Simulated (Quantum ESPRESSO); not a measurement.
# Collinear magnetic orders of Cr2CuO4 with Quantum ESPRESSO, part 2 of 3

Aim: find out which collinear order of Cr2CuO4 costs least.

Quantum ESPRESSO 7.5; PBE with U = 3.5 eV on Cr d and U = 6 eV on Cu d (ortho-atomic projectors); plane waves with GBRV 1.5 PBE potentials, no spin-orbit coupling.

So far, absolute magnetization (μB): step 2 (run 1, typed as ferro ++++++) 14.3.

## 3. Run 2, typed as antiferro +−+−+−

pw.in

```
&CONTROL
  calculation = 'scf'
  prefix = 'pwscf'
  outdir = './tmp'
  pseudo_dir = './pseudo'
  disk_io = 'nowf'
/
&SYSTEM
  ibrav = 0
  celldm(1) = 8
  nat = 14
  ntyp = 5
  ecutwfc = 40
  ecutrho = 280
  nbnd = 90
  occupations = 'smearing'
  smearing = 'fd'
  degauss = 0.00734986
  nspin = 2
  starting_magnetization(1) = 0.2143
  starting_magnetization(2) = -0.2143
  starting_magnetization(3) = 0.0526
  starting_magnetization(4) = -0.0526
  starting_magnetization(5) = 0
/
&ELECTRONS
  conv_thr = 2.8d-08
  electron_maxstep = 150
  mixing_beta = 0.3
/
ATOMIC_SPECIES
Cr1    51.9961 cr_pbe_v1.5.uspp.F.UPF
Cr2    51.9961 cr_pbe_v1.5.uspp.F.UPF
Cu1    63.5460 cu_pbe_v1.2.uspp.F.UPF
Cu2    63.5460 cu_pbe_v1.2.uspp.F.UPF
O      15.9990 o_pbe_v1.2.uspp.F.UPF
CELL_PARAMETERS alat
  -0.7120369929707    0.7120369929707    0.9189147604641
   0.7120369929707   -0.7120369929707    0.9189147604641
   0.7120369929707    0.7120369929707   -0.9189147604641
ATOMIC_POSITIONS crystal
Cr1     0.8750000000    0.1250000000    0.7500000000
Cr2     0.8750000000    0.6250000000    0.7500000000
Cr1     0.3750000000    0.1250000000    0.2500000000
Cr2     0.8750000000    0.1250000000    0.2500000000
Cu1     0.5000000000    0.5000000000    0.0000000000
Cu2     0.2500000000    0.7500000000    0.5000000000
O       0.6636700000    0.3787400000    0.2849300000
O       0.1287400000    0.3438100000    0.2150700000
O       0.0938100000    0.3787400000    0.7150700000
O       0.1287400000    0.9136700000    0.7849300000
O       0.0863300000    0.8712600000    0.2150700000
O       0.6212600000    0.3363300000    0.7150700000
O       0.6561900000    0.8712600000    0.7849300000
O       0.6212600000    0.9061900000    0.2849300000
K_POINTS automatic
6 6 6 0 0 0
HUBBARD {ortho-atomic}
U Cr1-3d 3.5000
U Cr2-3d 3.5000
U Cu1-3d 6.0000
U Cu2-3d 6.0000
```

The run is started by

```bash
$ OMP_NUM_THREADS=1 mpirun -n 8 pw.x -nk 8 -in pw.in > pw.out
```

The log of the run:

```text
[banner, memory and clock lines left out]
Program PWSCF v.7.5 starts

     Message from routine setup:
     using ibrav=0 with symmetry is DISCOURAGED, use correct ibrav instead

     bravais-lattice index     =            0
     lattice parameter (alat)  =       8.0000  a.u.
     unit-cell volume          =     954.1360 (a.u.)^3
     number of atoms/cell      =           14
     number of atomic types    =            5
     number of electrons       =       142.00
     number of Kohn-Sham states=           90
     kinetic-energy cutoff     =      40.0000  Ry
     charge density cutoff     =     280.0000  Ry
     scf convergence threshold =      2.8E-08
     mixing beta               =       0.3000
     number of iterations used =            8  plain     mixing
     Exchange-correlation= SLA  PW   PBE  PBE
                           (   1   4   3   4   0   0   0)
     Hubbard projectors: ortho-atomic
     Hubbard parameters of DFT+U (Dudarev formulation) in eV:
     U(Cr1-3d) =  3.5000
     U(Cr2-3d) =  3.5000
     U(Cu1-3d) =  6.0000
     U(Cu2-3d) =  6.0000

     Internal variables: lda_plus_u =T, lda_plus_u_kind = 0

     Internal variables: orbital_resolved =F, hub_pot_fix =F, apply_U = F

     celldm(1)=   8.000000  celldm(2)=   0.000000  celldm(3)=   0.000000
     celldm(4)=   0.000000  celldm(5)=   0.000000  celldm(6)=   0.000000

     crystal axes: (cart. coord. in units of alat)
               a(1) = (  -0.712037   0.712037   0.918915 )
               a(2) = (   0.712037  -0.712037   0.918915 )
               a(3) = (   0.712037   0.712037  -0.918915 )

     reciprocal axes: (cart. coord. in units 2 pi/alat)
               b(1) = (  0.000000  0.702211  0.544120 )
               b(2) = (  0.702211  0.000000  0.544120 )
               b(3) = (  0.702211  0.702211  0.000000 )

     PseudoPot. # 1 for Cr read from file:
     cr_pbe_v1.5.uspp.F.UPF
     Pseudo is Ultrasoft + core correction, Zval = 14.0

     PseudoPot. # 2 for Cr read from file:
     cr_pbe_v1.5.uspp.F.UPF
     Pseudo is Ultrasoft + core correction, Zval = 14.0

     PseudoPot. # 3 for Cu read from file:
     cu_pbe_v1.2.uspp.F.UPF
     Pseudo is Ultrasoft + core correction, Zval = 19.0

     PseudoPot. # 4 for Cu read from file:
     cu_pbe_v1.2.uspp.F.UPF
     Pseudo is Ultrasoft + core correction, Zval = 19.0

     PseudoPot. # 5 for O  read from file:
     o_pbe_v1.2.uspp.F.UPF
     Pseudo is Ultrasoft + core correction, Zval =  6.0

     atomic species   valence    mass     pseudopotential
     Cr1              14.00    51.99610     Cr( 1.00)
     Cr2              14.00    51.99610     Cr( 1.00)
     Cu1              19.00    63.54600     Cu( 1.00)
     Cu2              19.00    63.54600     Cu( 1.00)
     O                 6.00    15.99900     O ( 1.00)

     Starting magnetic structure
     atomic species   magnetization
     Cr1             0.214
     Cr2            -0.214
     Cu1             0.053
     Cu2            -0.053
     O               0.000

      4 Sym. Ops. (no inversion) found

   Cartesian axes

     site n.     atom                  positions (alat units)
         1        Cr1    tau(   1) = (  -0.0000000   1.0680555   0.2297287  )
         2        Cr2    tau(   2) = (   0.3560185   0.7120370   0.6891861  )
         3        Cr1    tau(   3) = (   0.0000000   0.3560185   0.2297287  )
         4        Cr2    tau(   4) = (  -0.3560185   0.7120370   0.6891861  )
         5        Cu1    tau(   5) = (   0.0000000   0.0000000   0.9189148  )
         6        Cu2    tau(   6) = (   0.7120370  -0.0000000   0.4594574  )
         7        O      tau(   7) = (   0.0000000   0.4057614   0.6960596  )
         8        O      tau(   8) = (   0.3062756  -0.0000000   0.2366022  )
         9        O      tau(   9) = (   0.7120370   0.3062756  -0.2228552  )
        10        O      tau(  10) = (   1.1177984  -0.0000000   0.2366022  )
        11        O      tau(  11) = (   0.7120370  -0.4057614   0.6823126  )
        12        O      tau(  12) = (   0.3062756   0.7120370   0.2228552  )
        13        O      tau(  13) = (   0.7120370   0.4057614   0.6823126  )
        14        O      tau(  14) = (   0.4057614   0.0000000   1.1417700  )

     number of k points=    46  Fermi-Dirac smearing, width (Ry)=  0.0073
                       cart. coord. in units 2pi/alat
        k(    1) = (   0.0000000   0.0000000   0.0000000), wk =   0.0046296
        k(    2) = (   0.1170351   0.1170351   0.0000000), wk =   0.0185185
        k(    3) = (   0.2340702   0.2340702   0.0000000), wk =   0.0185185
        k(    4) = (  -0.3511054  -0.3511054   0.0000000), wk =   0.0092593
        k(    5) = (   0.1170351   0.0000000   0.0906867), wk =   0.0185185
        [... 41 further k-points ...]

     Dense  grid:    75511 G-vectors     FFT dimensions: (  60,  60,  60)

     Smooth grid:    32577 G-vectors     FFT dimensions: (  45,  45,  45)

     Check: negative core charge=   -0.000007
     Generating pointlists ...
     new r_m :   0.1935 (alat units)  1.5476 (a.u.) for type    1
     new r_m :   0.1935 (alat units)  1.5476 (a.u.) for type    2
     new r_m :   0.1910 (alat units)  1.5277 (a.u.) for type    3
[...]
Tr[ns(  6)] (up, down, total) =   3.00000  5.00000  8.00000
     Atomic magnetic moment for atom   6 =  -2.00000
     [... lines left out ...]
     Number of occupied Hubbard levels =   29.6000

     Atomic wfc used for Hubbard projectors are orthogonalized

     Starting wfcs are   98 randomized atomic wfcs

     Self-consistent Calculation

     iteration #  1     ecut=    40.00 Ry     beta= 0.30
     Davidson diagonalization with overlap
     ethr =  1.00E-02,  avg # of iterations =  3.0

     =================== HUBBARD OCCUPATIONS ===================
     ------------------------ ATOM    1 ------------------------
     Tr[ns(  1)] (up, down, total) =   3.54046  0.38788  3.92834
     Atomic magnetic moment for atom   1 =   3.15258
     [... lines left out ...]
     ------------------------ ATOM    2 ------------------------
     Tr[ns(  2)] (up, down, total) =   0.38785  3.54068  3.92853
     Atomic magnetic moment for atom   2 =  -3.15283
     [... lines left out ...]
     ------------------------ ATOM    3 ------------------------
     Tr[ns(  3)] (up, down, total) =   3.54046  0.38788  3.92834
     Atomic magnetic moment for atom   3 =   3.15258
     [... lines left out ...]
     ------------------------ ATOM    4 ------------------------
     Tr[ns(  4)] (up, down, total) =   0.38785  3.54068  3.92853
     Atomic magnetic moment for atom   4 =  -3.15283
     [... lines left out ...]
     ------------------------ ATOM    5 ------------------------
     Tr[ns(  5)] (up, down, total) =   4.74019  3.02201  7.76220
     Atomic magnetic moment for atom   5 =   1.71817
     [... lines left out ...]
     ------------------------ ATOM    6 ------------------------
     Tr[ns(  6)] (up, down, total) =   3.01470  4.73992  7.75462
     Atomic magnetic moment for atom   6 =  -1.72522
     [... lines left out ...]
     Number of occupied Hubbard levels =   31.2306

     negative rho (up, down):  2.392E-03 2.392E-03

     total energy              =   -1764.07790372 Ry
     estimated scf accuracy    <      10.86946895 Ry

     total magnetization       =    -0.01 Bohr mag/cell
     absolute magnetization    =    16.46 Bohr mag/cell

     iteration #  2     ecut=    40.00 Ry     beta= 0.30
     Davidson diagonalization with overlap
     ethr =  7.65E-03,  avg # of iterations =  3.0

     negative rho (up, down):  3.909E-03 3.909E-03

     total energy              =   -1766.95547895 Ry
     estimated scf accuracy    <       6.60787614 Ry

     total magnetization       =     0.00 Bohr mag/cell
     absolute magnetization    =    11.06 Bohr mag/cell

     [... further iterations left out ...]

     iteration # 18     ecut=    40.00 Ry     beta= 0.30
     Davidson diagonalization with overlap
     ethr =  3.50E-11,  avg # of iterations =  2.0

     negative rho (up, down):  1.061E-02 1.061E-02

     total energy              =   -1767.65118781 Ry
     estimated scf accuracy    <       0.00000003 Ry

     total magnetization       =    -0.00 Bohr mag/cell
     absolute magnetization    =    14.14 Bohr mag/cell

     iteration # 19     ecut=    40.00 Ry     beta= 0.30
     Davidson diagonalization with overlap
     ethr =  2.41E-11,  avg # of iterations =  2.0

     negative rho (up, down):  1.061E-02 1.061E-02

     Magnetic moment per site  (integrated on atomic sphere of radius R)
     atom   1 (R=0.193)  charge= 10.9047  magn=  2.4476
     atom   2 (R=0.193)  charge= 10.9047  magn= -2.4476
     atom   3 (R=0.193)  charge= 10.9047  magn=  2.4476
     atom   4 (R=0.193)  charge= 10.9047  magn= -2.4476
     atom   5 (R=0.191)  charge= 16.4168  magn=  0.7311
     atom   6 (R=0.191)  charge= 16.4168  magn= -0.7311
     atom   7 (R=0.191)  charge=  5.4626  magn=  0.0506
     atom   8 (R=0.191)  charge=  5.4626  magn= -0.0506
     atom   9 (R=0.191)  charge=  5.4626  magn=  0.0506
     atom  10 (R=0.191)  charge=  5.4626  magn= -0.0506
     atom  11 (R=0.191)  charge=  5.4647  magn= -0.0294
     atom  12 (R=0.191)  charge=  5.4647  magn=  0.0294
     atom  13 (R=0.191)  charge=  5.4647  magn= -0.0294
     atom  14 (R=0.191)  charge=  5.4647  magn=  0.0294

     End of self-consistent calculation

     =================== HUBBARD OCCUPATIONS ===================
     ------------------------ ATOM    1 ------------------------
     Tr[ns(  1)] (up, down, total) =   3.56137  0.58885  4.15022
     Atomic magnetic moment for atom   1 =   2.97253
     [... lines left out ...]
     ------------------------ ATOM    2 ------------------------
     Tr[ns(  2)] (up, down, total) =   0.58885  3.56138  4.15023
     Atomic magnetic moment for atom   2 =  -2.97253
     [... lines left out ...]
     ------------------------ ATOM    3 ------------------------
     Tr[ns(  3)] (up, down, total) =   3.56137  0.58885  4.15022
     Atomic magnetic moment for atom   3 =   2.97253
     [... lines left out ...]
     ------------------------ ATOM    4 ------------------------
     Tr[ns(  4)] (up, down, total) =   0.58885  3.56138  4.15023
     Atomic magnetic moment for atom   4 =  -2.97253
     [... lines left out ...]
     ------------------------ ATOM    5 ------------------------
     Tr[ns(  5)] (up, down, total) =   4.94401  4.20423  9.14824
     Atomic magnetic moment for atom   5 =   0.73978
     [... lines left out ...]
     ------------------------ ATOM    6 ------------------------
     Tr[ns(  6)] (up, down, total) =   4.20423  4.94401  9.14824
     Atomic magnetic moment for atom   6 =  -0.73978
     [... lines left out ...]
     Number of occupied Hubbard levels =   34.8974

     [... lines left out ...]
     the Fermi energy is    11.3878 ev

!    total energy              =   -1767.65118791 Ry
     estimated scf accuracy    <       0.00000002 Ry
     smearing contrib. (-TS)   =      -0.00009645 Ry
     internal energy E=F+TS    =   -1767.65109146 Ry

     The total energy is F=E-TS. E is the sum of the following terms:
     one-electron contribution =   -1022.93420115 Ry
     hartree contribution      =     586.41814618 Ry
     xc contribution           =    -226.66349742 Ry
     ewald contribution        =   -1105.09947664 Ry
     Hubbard energy            =       0.62793757 Ry

     total magnetization       =    -0.00 Bohr mag/cell
     absolute magnetization    =    14.14 Bohr mag/cell

     convergence has been achieved in  19 iterations
```

The job ended after 7.4 min (8 MPI ranks of Arm Neoverse N1, shared host; peak memory 2 GiB).

Spin moment in the atom's sphere by atom:

```
atom  spin moment in the atom's sphere (μB)
 Cr1                                   2.45
 Cr2                                  -2.45
 Cr3                                   2.45
 Cr4                                  -2.45
 Cu5                                   0.73
 Cu6                                  -0.73
  O7                                   0.05
  O8                                  -0.05
  O9                                   0.05
 O10                                  -0.05
 O11                                  -0.03
 O12                                   0.03
 O13                                  -0.03
 O14                                   0.03
```

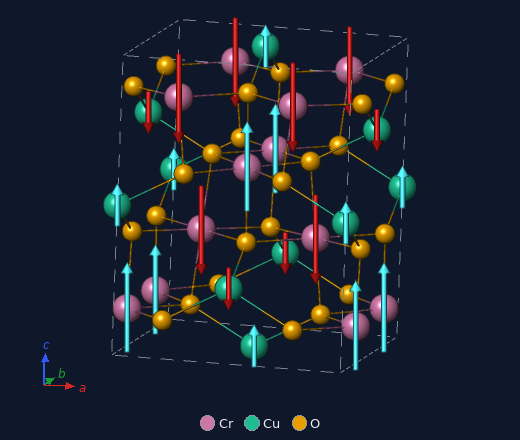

Spin moment in the atom's sphere as arrows, the longest 2.45 μB. Up and down stand for the sign. Arrows give size and sign along the axis of quantisation, drawn up and down the page. Each arrow also spans its atom, so small moments look longer than they are. The two directions have two colours. Some periodic images of atoms are drawn too.

This step gave:

```yaml
smearing_term_ts: 0.001312 eV
magnetization: 0 μB
absolute_magnetization: 14.14 μB
final_state: antiferromagnetic
```

## 4. Run 3 (antiferro ++−−+−)

pw.in: that of step 3 with these lines changed.

```diff
@@ -42,4 +42,4 @@
 Cr1     0.8750000000    0.1250000000    0.7500000000
-Cr2     0.8750000000    0.6250000000    0.7500000000
-Cr1     0.3750000000    0.1250000000    0.2500000000
+Cr1     0.8750000000    0.6250000000    0.7500000000
+Cr2     0.3750000000    0.1250000000    0.2500000000
 Cr2     0.8750000000    0.1250000000    0.2500000000
```

The log of the run:

```text
     [... lines left out ...]
Program PWSCF v.7.5 starts
     [... lines left out ...]
     number of atoms/cell      =           14
     [... lines left out ...]
     number of electrons       =       142.00
     number of Kohn-Sham states=           90
     kinetic-energy cutoff     =      40.0000  Ry
     charge density cutoff     =     280.0000  Ry
     scf convergence threshold =      2.8E-08
     [... lines left out ...]
      2 Sym. Ops. (no inversion) found
     [... lines left out ...]
     number of k points=    68  Fermi-Dirac smearing, width (Ry)=  0.0073
     [... lines left out ...]
     iteration # 20     ecut=    40.00 Ry     beta= 0.30
     [... lines left out ...]
     Magnetic moment per site  (integrated on atomic sphere of radius R)
     atom   1 (R=0.193)  charge= 10.9065  magn=  2.4518
     atom   2 (R=0.193)  charge= 10.9065  magn=  2.4518
     atom   3 (R=0.193)  charge= 10.9065  magn= -2.4518
     atom   4 (R=0.193)  charge= 10.9065  magn= -2.4518
     atom   5 (R=0.191)  charge= 16.4137  magn=  0.7391
     atom   6 (R=0.191)  charge= 16.4137  magn= -0.7391
     atom   7 (R=0.191)  charge=  5.4642  magn=  0.0471
     atom   8 (R=0.191)  charge=  5.4649  magn= -0.0317
     atom   9 (R=0.191)  charge=  5.4649  magn=  0.0317
     atom  10 (R=0.191)  charge=  5.4642  magn= -0.0471
     atom  11 (R=0.191)  charge=  5.4649  magn= -0.0317
     atom  12 (R=0.191)  charge=  5.4649  magn=  0.0317
     atom  13 (R=0.191)  charge=  5.4642  magn= -0.0471
     atom  14 (R=0.191)  charge=  5.4642  magn=  0.0471
     [... lines left out ...]
     Tr[ns(  1)] (up, down, total) =   3.56345  0.58507  4.14852
     [... lines left out ...]
     Tr[ns(  2)] (up, down, total) =   3.56345  0.58507  4.14852
     [... lines left out ...]
     Tr[ns(  3)] (up, down, total) =   0.58507  3.56345  4.14853
     [... lines left out ...]
     Tr[ns(  4)] (up, down, total) =   0.58507  3.56345  4.14853
     [... lines left out ...]
     Tr[ns(  5)] (up, down, total) =   4.94498  4.19685  9.14183
     [... lines left out ...]
     Tr[ns(  6)] (up, down, total) =   4.19685  4.94498  9.14183
     [... lines left out ...]
     the Fermi energy is    11.3814 ev
!    total energy              =   -1767.64197413 Ry
     estimated scf accuracy    <       0.00000001 Ry
     smearing contrib. (-TS)   =      -0.00010510 Ry
     [... lines left out ...]
     total magnetization       =    -0.00 Bohr mag/cell
     absolute magnetization    =    14.16 Bohr mag/cell
     convergence has been achieved in  20 iterations
```

Run time: 11 min. Hardware: 8 MPI ranks; peak memory 2.3 GiB; 86 min of CPU time.

Spin moment in the atom's sphere by atom:

```csv
atom,spin moment in the atom's sphere (μB)
Cr1,2.45
Cr2,2.45
Cr3,-2.45
Cr4,-2.45
Cu5,0.74
Cu6,-0.74
O7,0.05
O8,-0.03
O9,0.03
O10,-0.05
O11,-0.03
O12,0.03
O13,-0.05
O14,0.05
```

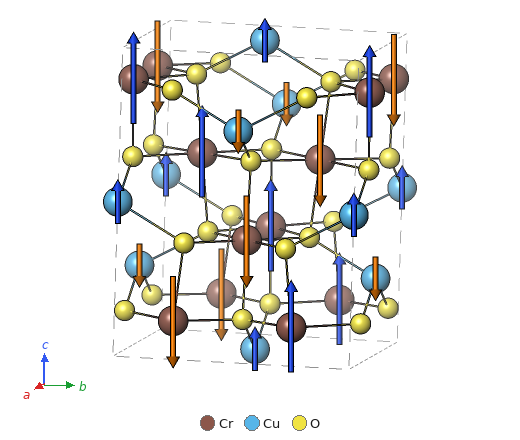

Spin moment in the atom's sphere as arrows, the longest 2.45 μB. Up and down stand for the sign. Arrows give size and sign along the axis of quantisation, drawn up and down the page. Each arrow also spans its atom, so small moments look longer than they are. The two directions have two colours. Some periodic images of atoms are drawn too.

Read from the output:

* smearing term TS: 0.001430 eV
* magnetization: 0 μB
* absolute magnetization: 14.16 μB
* final state: antiferromagnetic

(Part 2 of 3 ends here.)

[Logs and program files are shortened in this print: banners, set-up blocks, solver, clock and traceback lines can be left out without a mark of their own.]

[Logs are printed without paths, hosts, clocks, repeated set-up lines and the standing remarks that a program may print on its own settings, such as how far it seeks lower states.]

[Hosts, paths, dates, database ids (printed as entryN), source tags and the programs' standing remarks are cut or masked in the printed files.]

[Where a cell is said to come from a database of computed structures, the database is the Materials Project.]
